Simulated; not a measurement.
# The substitutional impurity N_O in ZrO2 (P2_1/c) at charge +1, part 2 of 2

Aim: the structure, spin and electronic states of N_O in ZrO2 (P2_1/c) with charge +1. The model is a cell of 96 host atoms with 1 O taken out and 1 N put in.

Plane-wave PAW DFT, r2SCAN; relaxation and single points of a defect supercell at fixed charge in a uniform background.

So far: Starting point; Relaxation, r2SCAN.

## 3. Single point

Level of this step: plane-wave PAW DFT, r2SCAN; single point of a charged defect supercell on the structure relaxed with r2SCAN; PAW set soft_1.

Defect states can disperse in a cell of this size, so the energy is taken again at a 2×2×2 shifted mesh, on the relaxed structure. This run also reports how far each state near the gap is spread.

The sampling is now a 2×2×2 shifted mesh.

Contents of qp1.point/input.yaml:

```yaml
crystal:
  checkpoint: "../qp1.relax.run"
  host: checkpoint
total_charge: 1
basis:
  ecutwfc: 500
  xc_grid: 2
hamiltonian:
  xc: r2scan
  pseudopotentials: { kind: paw, paw: { folder: soft_1 } }
kpoints:
  mp_grid: { grid: [2, 2, 2], shift: [0.5, 0.5, 0.5] }
scf:
  occupations: { method: fermi_dirac, width: 0.01 }
  max_iter: 80
output:
  forces: true
  eigenvalues: true
  charged_corrections:
    epsilon: [[5.41, 0.0, 0.17], [0.0, 5.46, 0.0], [0.17, 0.0, 5.06]]
    static_epsilon: [[24.57, 0.0, 1.56], [0.0, 22.75, 0.0], [1.56, 0.0, 17.9]]
    defect_position: [0.465398, 0.416844, 0.577988]
  eigenstates: { localisation: true }
  populations: true
  band_densities: [{ bands: [v1, v1] }, { bands: [c1, c1] }]
  write_density: true
  write_potential: true
  volumetric_format: npy
  elf: true
checkpoint:
  read: "../qp1.relax.run"
  write: "../qp1.point.run"
  compress: false
  write_wavefunctions: false
  write_every: 100000
```

On the command line:

```console
$ dft run input.yaml --threads 8 --pin off --max-ram 15073MiB --backend cpu --events-out ev --progress --plain --runs-dir out
```

Numbers of over 12 decimals in the logs are rounded to 6 here.

The log of the run:

```text
[...]
crystal.checkpoint: the structure is that of <dir>, a `relax` run, at its step 9: its result, under r2scan at a charge of 1 e; 96 atoms read, 0 with a starting moment; crystal.structure_sha256 for this input is
[...]
Crystal: 96 atoms, lattice volume = 1132.759 Å³
Basis set: ecut = 500 eV, 28759 PW (Γ), exchange–correlation on 160×160×160 points (8 copies of the dense FFT grid, shifted against one another)
Bands: 479, of which v1, the nominal top of the filled ones, is band 383 counted from 1 (382 counted from 0)
Symmetry: 1 space group operations
[...]
k-points: 4 of 8 (time reversal used)
[...]
SCF iter   7: F=-170647.487499 eV  HF=-170647.487499 eV  |F-HF|=1.48e-8  |Δ(HF+E_count)|=   9.05e-8  Δρ=1.79e-6  dr2=3.28e-8  dr2_τ=4.30e-9  ethr=1.31e-11  ⟨swp⟩=6.0  Hψ=11636  notcnv=0
SCF 1 converged in 7 iterations: F = -170647.487499 eV  dr2 = 3.28e-8
[...]
SCF converged after 7 iterations
Free energy (F): -170647.487499 eV
[...]
Internal energy: -170647.487498 eV  (E = F + TS)
E sigma→0 (E₀):  -170647.487498 eV
Entropy (-TS):   -0.000000 eV (-0.000 meV/atom)
Fermi energy:    10.262987 eV
[...]
--- Forces (eV/Å), atoms counted from 1 ---
  atom   1  Zr     0.01048708     0.01443081    -0.00796413
  atom   2  Zr    -0.01051706     0.00737991     0.00356337
  [... 7 atoms left out ...]
  atom  10  O      0.00794844     0.01156946     0.00306502
  atom  11  O      0.00127082    -0.00746065    -0.00157449
  [... 2 atoms left out ...]
  atom  14  Zr     0.00015771     0.00031498    -0.00116647
  [... 8 atoms left out ...]
  atom  23  O     -0.00426450    -0.01072102     0.00110442
  atom  24  N     -0.00859933     0.01432530    -0.00118573
  [... 41 atoms left out ...]
  atom  66  O     -0.00523449     0.00496307     0.00086018
  [... 10 atoms left out ...]
  atom  77  O      0.00215233    -0.00175605    -0.00124674
  [... 10 atoms left out ...]
  atom  88  Zr     0.00856387    -0.00203315    -0.00274390
  [... 1 atom left out ...]
  atom  90  O     -0.01626009    -0.01580650     0.00497119
  [... 6 atoms left out ...]
  max |Σ_I F_I| component: 1.45e-3 eV/Å
[...]
F Makov-Payne    = n/a  (the rows are of the electrons' constant alone; dft place-levels tells what screens the charge)
[...]
--- Band table (eV) ---
[...]
[... further k-points left out ...]
--- Löwdin populations: 96 sites ---
  site symbol       q [e]
     0     Zr     10.4731
     1     Zr     10.4345
  [... 7 atoms left out ...]
     9      O      6.7476
    10      O      6.6705
  [... 2 atoms left out ...]
    13     Zr     10.4939
  [... 8 atoms left out ...]
    22      O      6.6828
    23      N      5.4544
  [... 41 atoms left out ...]
    65      O      6.6662
  [... 10 atoms left out ...]
    76      O      6.6959
  [... 10 atoms left out ...]
    87     Zr     10.5108
  [... 1 atom left out ...]
    89      O      6.6654
  [... 6 atoms left out ...]
  spilling = 0.004104 (of n_electrons = 766.000000)
--- Band densities, each state counted as filled ---
  window                                       electrons  max residual (eV)  cut levels
  bands: [v1, v1]                               2.000000             2.2e-9           0
  bands: [c1, c1]                               2.000000             5.7e-5           0
```

Elapsed: 2.5 min, on 8 threads of Arm Neoverse V2, shared host; peak memory 11 GiB; 20 min of CPU time.

Under r2SCAN at a 2×2×2 shifted mesh the largest force component on this structure is 0.02 eV/Å.

From eigenstates.tsv, first k-point; energies on the run's zero. The participation number counts the atoms that a state is spread over, of 96; bands count from 0.

```
spin  band  energy (eV)  occupation  participation  largest share on  share
both   377        9.622        2.00           41.3               N24   0.09
both   378        9.677        2.00           41.9               O71   0.05
both   379        9.703        2.00           37.6               N24   0.11
both   380        9.823        2.00           21.3               O78   0.09
both   381        9.913        2.00           20.1               O17   0.07
both   382       10.113        2.00            4.7               N24   0.44
both   383       10.409        0.00            3.2               N24   0.54
both   384       14.314        0.00           63.1              Zr40   0.03
both   385       14.417        0.00           65.4              Zr50   0.03
both   386       14.536        0.00           62.6              Zr64   0.04
both   387       14.631        0.00           53.7              Zr87   0.04
```

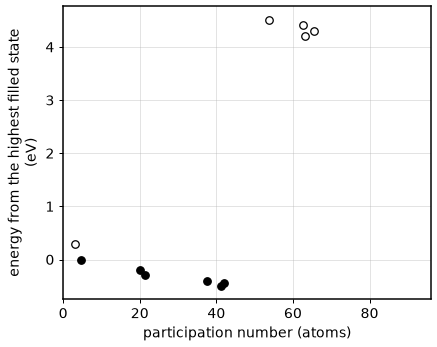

States next to the filling edge at the first k-point: energy against spread. Filled marks are occupied, open marks empty.

Under r2SCAN at the first k-point of a 2×2×2 shifted mesh, the highest filled state is spread over 5 of 96 atoms, and the lowest empty one, 0.30 eV above it, is spread over 3 of 96 atoms.

Löwdin populations of the atoms near the centre, and their excess over far atoms of the same element, which can also hold differences between inequivalent host sites (the log counts sites from 0):

```
atom  distance from the centre (Å)  electrons  excess
 N24                          0.08      5.454       -
Zr14                          2.17     10.494   0.058
Zr88                          2.19     10.511   0.074
 Zr1                          2.19     10.473   0.037
 O10                          2.55      6.748   0.030
 O77                          2.62      6.696  -0.022
 O90                          2.72      6.665  -0.053
 O11                          2.72      6.671  -0.047
```

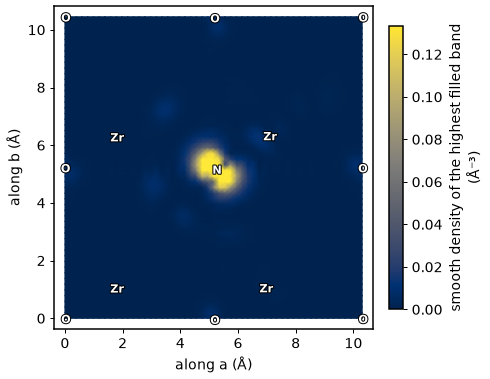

Smooth density of the highest filled band in the ab plane at fractional z = 0.578, through the centre, with atoms of Zr and N and O within 0.45 Å of it.

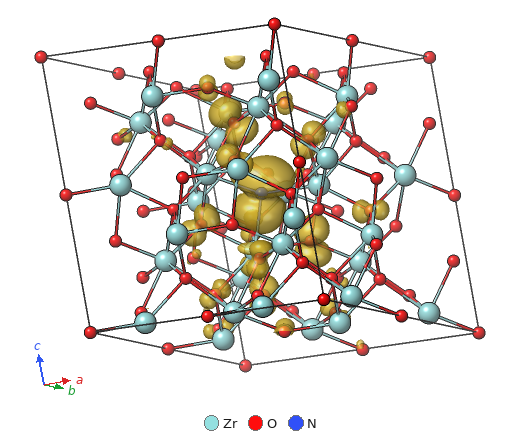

Surface of smooth density of the highest filled band = 0.015 Å⁻³, which holds about 70 % of the integral of its size. Bonds to atoms that aren't drawn are left out.

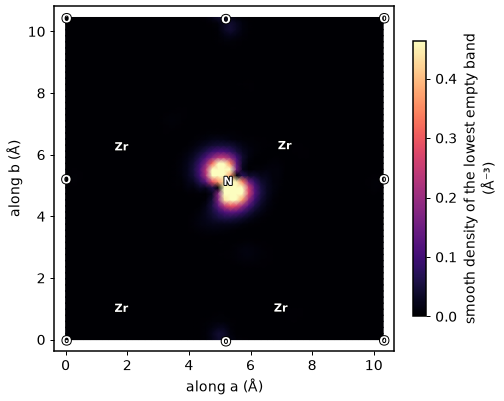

Smooth density of the lowest empty band in the ab plane at fractional z = 0.578, through the centre, with atoms of Zr and N and O within 0.45 Å of it.

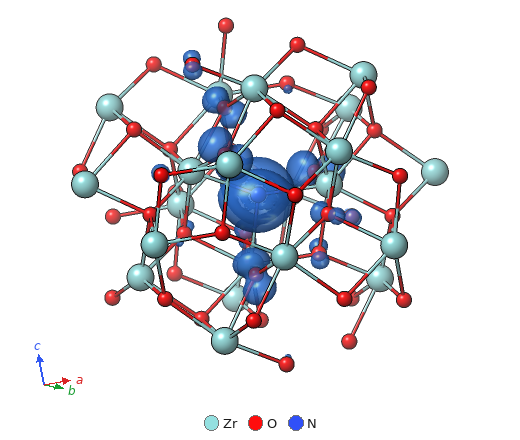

Surface of smooth density of the lowest empty band = 0.025 Å⁻³, which holds about 70 % of the integral of its size. Atoms within 5.5 Å of the centre are drawn.

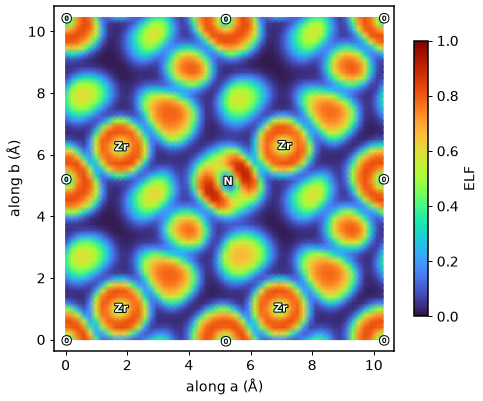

ELF in the ab plane at fractional z = 0.578, through the centre, with atoms of Zr and N and O within 0.45 Å of it. It is the smooth field of the valence electrons, not physical close to the nuclei.

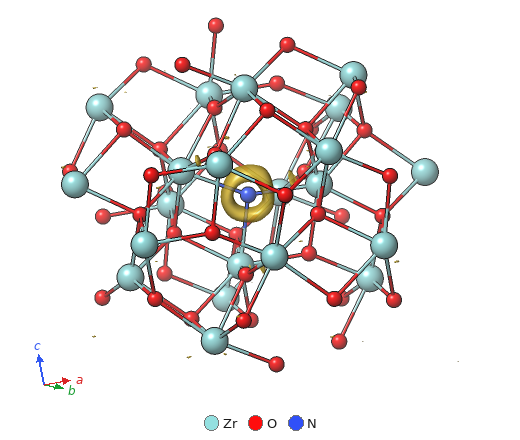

Surface of ELF = 0.84. Atoms within 5.5 Å of the centre are drawn.

## 4. Results

```json
{"charge": "+1", "total moment": "none, the run has no spin polarisation", "energy over the lowest state of this charge, uncorrected": "0.99 eV", "energy gained in the first finished relaxation of this state as set up": "2.25 eV, from the randomly displaced start", "largest displacement from the ideal sites": "0.14 Å", "neighbours of N24": "Zr 2.15, Zr 2.17, Zr 2.26, O 2.62, O 2.64, O 2.67, O 2.73 Å", "correction by place-levels, image charge and alignment (r2SCAN)": "0.07 eV", "move of N24 off its site": "0.09 Å", "highest filled state at the first k-point": "spread over 5 of 96 atoms", "lowest empty state at the first k-point": "0.30 eV above it, spread over 3 of 96 atoms"}
```

At charge +1 the cell relaxes by 2.25 eV from its start (a figure that depends in part on that start) in its first finished relaxation; after the last one (r2SCAN) atoms stand up to 0.14 Å from the ideal sites; at the first k-point the highest filled state is spread over 5 of 96 atoms and the lowest empty one lies 0.30 eV above it. place-levels (r2SCAN) holds charge +1 at 2 μB (lowest) and 0 μB (0.97 eV over the lowest), and puts (+1/0) at 0.79 eV above the valence top, with a gap of 4.16 eV. Another run of this charge, with another spin or start, lies 0.99 eV lower under r2SCAN at a 2×2×2 shifted mesh, so this is not the ground state. The energy fell by 2.250 eV from the randomly displaced start; against the sites as typed, Zr88 ends farthest off, by 0.14 Å, once the mean shift is taken out. What this leaves open: r2SCAN makes the gap too small and tends to spread out bound carriers.

[Logs are printed without paths, hosts, clocks, repeated set-up lines and the standing remarks that a program may print on its own settings, such as how far it seeks lower states.]

[Hosts, paths, dates, database ids (printed as entryN), source tags and the programs' standing remarks are cut or masked in the printed files.]

[A defect's name tells the site on which it was built; relaxed atoms can leave that site.]

[For some hosts the program warned that the k-mesh of the response run may be too coarse for force constants and the static dielectric constant; such warnings are not shown here.]
